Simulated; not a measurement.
# CaZnF4 (I4_1/a): H_i (bond centre, by F), q = +1, part 2 of 2

One charge state (+1) of a hydrogen interstitial in CaZnF4 (I4_1/a), run in a cell of 144 host atoms with 1 H put in.

Plane-wave PAW DFT, PBEsol; relaxation and single points of a defect supercell at fixed charge in a uniform background.

So far. Step 2 (Geometry, PBEsol): Among the atoms that came to bonding distance: F58–H145 1.18 Å (from 2.60).

## (3) Single point

Level of this step: plane-wave PAW DFT, PBEsol; single point of a charged defect supercell on the structure relaxed with PBEsol.

This run also reports how far each state near the gap is spread.

Input file qp1.point/input.yaml:

```yaml
crystal:
  checkpoint: "../qp1.relax_smeared.run"
  host: checkpoint
total_charge: 1
basis:
  ecutwfc: 420
  xc_grid: 2
hamiltonian:
  xc: pbesol
kpoints:
  mp_grid: { grid: [1, 1, 1] }
scf:
  occupations: { method: fermi_dirac, width: 0.01 }
  max_iter: 100
output:
  forces: true
  eigenvalues: true
  charged_corrections:
    epsilon: [2.43, 2.43, 2.4]
    static_epsilon: [13.46, 13.46, 11.12]
    defect_position: [0.292424, 0.68275, 0.346653]
  eigenstates: { localisation: true }
  populations: true
  band_densities: [{ bands: [v1, v1] }, { bands: [c1, c1] }]
  write_density: true
  write_potential: true
  volumetric_format: npy
checkpoint:
  read: "../qp1.relax_smeared.run"
  write: "../qp1.point.run"
  compress: false
  write_wavefunctions: false
  write_every: 100000
```

Command:

```sh
$ dft run input.yaml --threads 4 --pin off --max-ram 15073MiB --backend cpu --events-out ev --progress --plain --runs-dir out
```

Numbers of over 12 decimals in the logs are rounded to 6 here.

The program printed:

```text
[...]
crystal.checkpoint: the structure is that of <dir>, a `relax` run, at its step 23: its result, under pbesol at a charge of 1 e; 145 atoms read, 0 with a starting moment; crystal.structure_sha256 for this input is
[...]
Crystal: 145 atoms, lattice volume = 1818.420 Å³
Basis set: ecut = 420 eV, 35603 PW (Γ), exchange–correlation on 180×180×270 points (8 copies of the dense FFT grid, shifted against one another)
Bands: 745, of which v1, the nominal top of the filled ones, is band 600 counted from 1 (599 counted from 0)
Symmetry: 1 space group operations
[...]
k-points: 1
[...]
Stability of the state it starts from, as read at its close in the unpolarized treatment: not read negative (Ritz values of 1 − χ₀K, real part plus size of imaginary part, from 1.0 to 1.5, by its mixing steps under no symmetry)
[...]
SCF iter   1: F=—  HF=-198835.491837 eV  |F-HF|=—  |Δ(HF+E_count)|=         —  Δρ=2.62e-6  dr2=8.93e-8  ethr=2.36e-11  ⟨swp⟩=4.0  Hψ=1818  notcnv=0
[...]
SCF iter   2: F=-198835.491837 eV  HF=-198835.491837 eV  |F-HF|=1.40e-8  |Δ(HF+E_count)|=   2.42e-8  Δρ=1.18e-6  dr2=2.98e-8  ethr=7.44e-12  ⟨swp⟩=8.0  Hψ=4513  notcnv=0
SCF 1 converged in 2 iterations: F = -198835.491837 eV  dr2 = 2.98e-8
[...]
SCF converged after 2 iterations
Free energy (F): -198835.491837 eV
[...]
Internal energy: -198835.491837 eV  (E = F + TS)
E sigma→0 (E₀):  -198835.491837 eV
Fermi energy:    5.783988 eV
[...]
--- Forces (eV/Å), atoms counted from 1 ---
  atom   1  Ca    -0.00004276     0.00027287     0.00004962
  atom   2  Ca     0.00043252     0.00063782    -0.00132469
  [... 40 atoms left out ...]
  atom  43  F      0.00060797     0.00055014     0.00133044
  [... 3 atoms left out ...]
  atom  47  F     -0.00127330     0.00140714    -0.00168539
  atom  48  F     -0.00477811    -0.00227282     0.00113021
  [... 3 atoms left out ...]
  atom  52  Zn     0.00317523    -0.00142309     0.00035113
  [... 1 atom left out ...]
  atom  54  F      0.00233772     0.00413692     0.00494343
  [... 1 atom left out ...]
  atom  56  F     -0.00040600    -0.00013439    -0.00026203
  atom  57  F      0.00111606     0.00040546    -0.00145985
  atom  58  F     -0.00549227     0.00612224    -0.00157142
  [... 63 atoms left out ...]
  atom 122  Ca    -0.00076097    -0.00034495     0.00048881
  [... 22 atoms left out ...]
  atom 145  H      0.00137395    -0.00654017    -0.00446172
  max |Σ_I F_I| component: 1.30e-4 eV/Å
[...]
F Makov-Payne    = n/a  (the rows are of the electrons' constant alone; dft place-levels tells what screens the charge)
[...]
--- Band table (eV) ---
[...]
--- Löwdin populations: 145 sites ---
  site symbol       q [e]
     0     Ca      8.2670
     1     Ca      8.2677
  [... 40 atoms left out ...]
    42      F      7.7367
  [... 3 atoms left out ...]
    46      F      7.7335
    47      F      7.7199
  [... 3 atoms left out ...]
    51     Zn     10.4610
  [... 1 atom left out ...]
    53      F      7.5446
  [... 1 atom left out ...]
    55      F      7.7303
    56      F      7.7262
    57      F      7.5722
  [... 63 atoms left out ...]
   121     Ca      8.2608
  [... 22 atoms left out ...]
   144      H      0.5893
  spilling = 0.006970 (of n_electrons = 1200.000000)
--- Band densities, each state counted as filled ---
  window                                       electrons  max residual (eV)  cut levels
  bands: [v1, v1]                               2.000000            9.4e-10           0
  bands: [c1, c1]                               2.000000             3.8e-5           0
```

Run time: 68 s. Hardware: 4 threads of Arm Neoverse N1, shared host; peak memory 3.6 GiB; 4.4 min of CPU time.

States next to the filling edge at the first k-point, on the run's own zero (eigenstates.tsv). The participation number counts the atoms that a state is spread over, of 145; bands count from 0.

```
spin  band  energy (eV)  occupation  participation  largest share on  share
both   594        3.135        2.00           25.9              Zn15   0.13
both   595        3.138        2.00           42.2              Zn99   0.07
both   596        3.141        2.00           44.9             Zn111   0.05
both   597        3.151        2.00           31.9               Zn4   0.10
both   598        3.161        2.00           26.7              Zn27   0.13
both   599        3.182        2.00           66.2               Zn3   0.04
both   600        8.384        0.00          124.0              Zn51   0.02
both   601        9.717        0.00           48.7              Zn51   0.07
both   602        9.739        0.00           57.1              Zn52   0.07
both   603        9.784        0.00           60.1             Zn111   0.05
both   604        9.797        0.00           64.3             Zn123   0.06
```

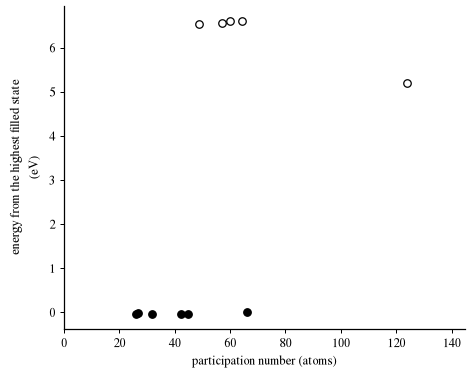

States next to the filling edge at the first k-point: energy against spread. Filled marks are occupied, open marks empty.

Under PBEsol at the zone centre alone, the highest filled state is spread over 66 of 145 atoms, and the lowest empty one, 5.20 eV above it, is spread over 124 of 145 atoms.

Löwdin populations of the atoms near the centre, and their excess over far atoms of the same element, which can also hold differences between inequivalent host sites (the log counts sites from 0):

| atom | distance from the centre (Å) | electrons | excess |
| --- | --- | --- | --- |
| F54 | 0.67 | 7.545 | -0.186 |
| H145 | 1.43 | 0.589 | - |
| Zn52 | 1.51 | 10.461 | 0.007 |
| F57 | 2.44 | 7.726 | -0.004 |
| F48 | 2.47 | 7.720 | -0.010 |
| F56 | 2.52 | 7.730 | 0.000 |
| F43 | 2.56 | 7.737 | 0.006 |
| F58 | 2.58 | 7.572 | -0.158 |

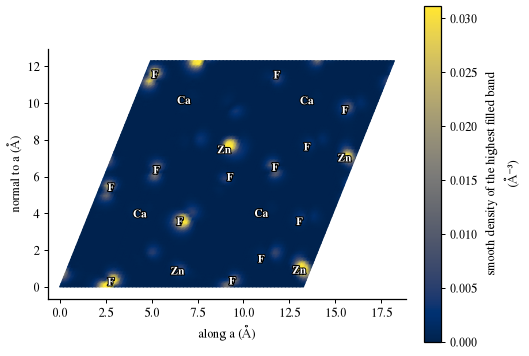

Smooth density of the highest filled band in the ab plane at fractional z = 0.347, through the centre, with atoms of F and Ca and Zn within 0.45 Å of it.

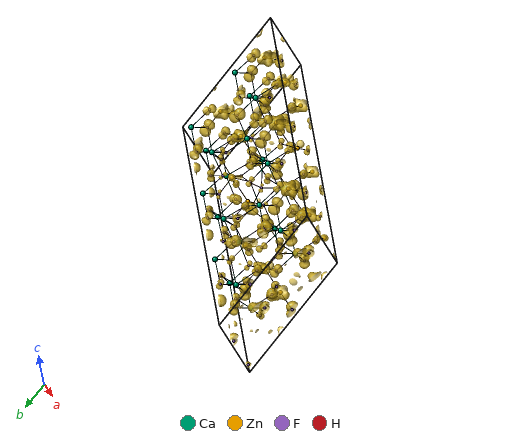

Surface of smooth density of the highest filled band = 0.0062 Å⁻³, which holds about 70 % of the integral of its size. Bonds to atoms that aren't drawn are left out. H lies hidden behind other atoms in this view.

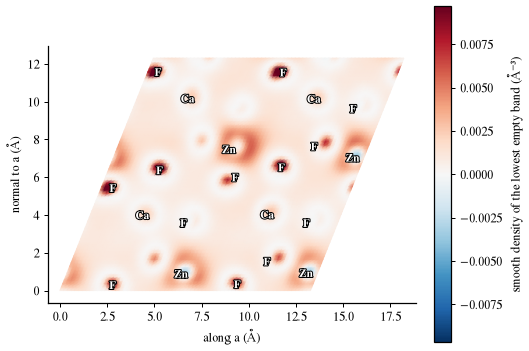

Smooth density of the lowest empty band in the ab plane at fractional z = 0.347, through the centre, with atoms of F and Ca and Zn within 0.45 Å of it.

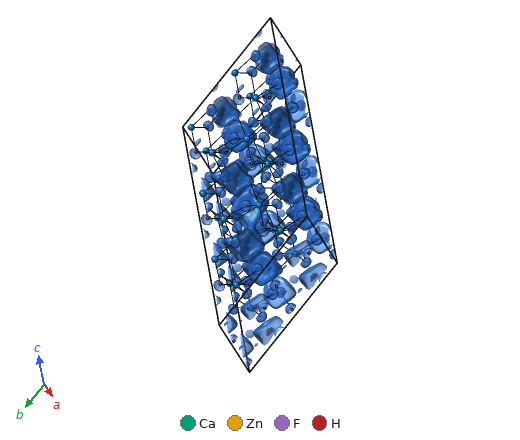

Surfaces of smooth density of the lowest empty band = ±0.0015 Å⁻³, which hold about 50 % of the integral of its size. The two colours are the two signs. Bonds to atoms that aren't drawn are left out. H lies hidden behind other atoms in this view.

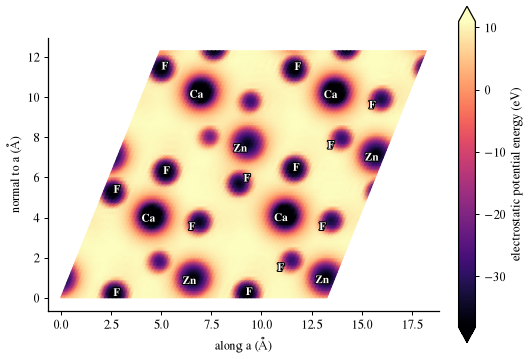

Electrostatic potential energy in the ab plane at fractional z = 0.347, through the centre, with atoms of F and Ca and Zn within 0.45 Å of it. With pseudopotentials it is smooth inside the atoms' cores, unlike the true potential.

From the caveats of place-levels on the PBEsol run of this state at the zone centre alone, each cut to its opening words:

- charge +1: it parts from the run at its places by a charge that spreads by about 4.6 Å along one vector (1.6 Å or more is wide), by its potential at epsilon [2.43, 2.43, [...]
- charge +1: its only k-point is the zone centre, where a defect's energies can be off by tenths of an eV or more
- charge +1: its displacements don't fall off away from the defect: farther atoms stand 0.035 Å off the host's places

## (4) What came out

```
charge                                                                 : +1
total moment                                                           : none, the run has no spin polarisation
energy gained in the first finished relaxation of this state as set up : 9.84 eV, from the start as set up
largest displacement from the places given at the start                : 1.43 Å
neighbours of H145                                                     : F 1.11, F 1.18, Zn 2.36, Ca 2.39, F 2.49, F 2.58 Å
highest filled state at the first k-point                              : spread over 66 of 145 atoms
lowest empty state at the first k-point                                : 5.20 eV above it, spread over 124 of 145 atoms
```

**Reading.** At charge +1 the cell relaxes by 9.84 eV from its start (a figure that depends in part on that start) in its first finished relaxation; after the last one (PBEsol) atoms stand up to 1.43 Å from the places given at the start; at the first k-point the highest filled state is spread over 66 of 145 atoms and the lowest empty one lies 5.20 eV above it. place-levels (PBEsol) holds charge +1 at 0 μB. The energy fell by 9.841 eV from the randomly displaced start; against the sites as typed, H145 ends farthest off, by 1.43 Å. H145 ends 1.43 Å from where it was put, so the defect's name tells the start alone. Against a neutral run at the same places, place-levels reads the difference in charge as wide (4.58 Å where it is widest against the cell, wide from 1.64 Å); the carrier so read can be that of either run. Keep in mind: sampling at the zone centre alone can move energies of charged and open-shell states by tenths of an eV or more in cells of this size; PBEsol makes the gap too small and tends to spread out bound carriers.

[Logs are printed without paths, hosts, clocks, repeated set-up lines and the standing remarks that a program may print on its own settings, such as how far it seeks lower states.]

[Hosts, paths, dates, database ids (printed as entryN), source tags and the programs' standing remarks are cut or masked in the printed files.]

[A defect's name tells the site on which it was built; relaxed atoms can leave that site.]

[For some hosts the program warned that the k-mesh of the response run may be too coarse for force constants and the static dielectric constant; such warnings are not shown here.]
